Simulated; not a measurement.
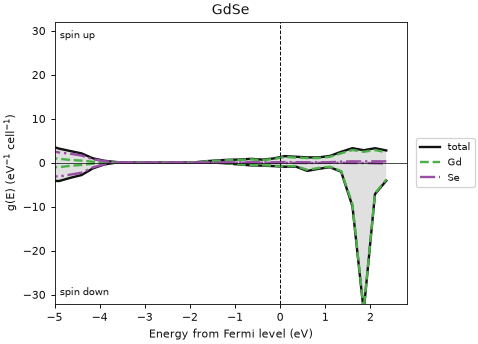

Simulated data, not a measurement (program: the program).

Density of states. Energies are counted from the Fermi level. The partial curves are projected on Löwdin-orthogonalised atomic shells. Spin-down states are drawn negative.

Input of the run:

```
crystal:
  lattice:
    - [0.0, 2.90322299, 2.90322299]
    - [2.90322299, 0.0, 2.90322299]
    - [5.80644598, 5.80644598, 0.0]
  atoms:
    - { symbol: Gd, position: [0.0, 0.0, 0.0], spin: 7.0 }
    - { symbol: Gd, position: [0.0, 0.0, 0.5], spin: 7.0 }
    - { symbol: Se, position: [0.5, 0.5, 0.25], spin: 0.0 }
    - { symbol: Se, position: [0.5, 0.5, 0.75], spin: 0.0 }
kpoints:
  mp_grid: { grid: [5, 5, 3], shift: [0.5, 0.5, 0.5] }
magnetization:
  spin_polarized: true
scf:
  occupations: { method: cold, width: 0.0119 }
  lower_state_search: "off"
  max_iter: 200
hamiltonian:
  pseudopotentials: { kind: paw }
  xc: r2scan
  hubbard:
    projectors: all-electron-ortho-atomic
    sites: [{ species: Gd, l: f, u_eff: 2.87 }]
basis:
  ecutwfc: 500
  fft_grid_basis: typed
output:
  forces: true
  stress: true
  eigenvalues: true
  bader: true
  populations: true
  elf: true
  write_potential: true
  volumetric_format: npy
  dos:
    e_range: [-12, 8]
    de: 0.05
    projected: { site_lists: { Gd: [Gd], Se: [Se] } }
checkpoint:
  read: saved_state
```

Question: What is the density of states at the Fermi level?

Answer: It is a metal. The density of states at the Fermi level is about 2.1 per eV and cell (mean within 0.25 eV), or 0.52 per atom.

Question: How spin-polarised are the states at the Fermi level?

Answer: At the Fermi level spin up gives about 1.2 and spin down about 0.86 states per eV, a polarisation (up − down)/(up + down) of about 0.2.

Question: Which states dominate at the Fermi level?

Answer: By projected weight, the states within 0.3 eV of the Fermi level are Gd almost alone.

This magnetic state lies 23 meV an atom above the lowest one found. Spin-orbit coupling is left out, which matters for Gd.

The run behind this (4 atoms in its input) took 72 s (wall time) on one thread (processor not recorded). The program was a development build.
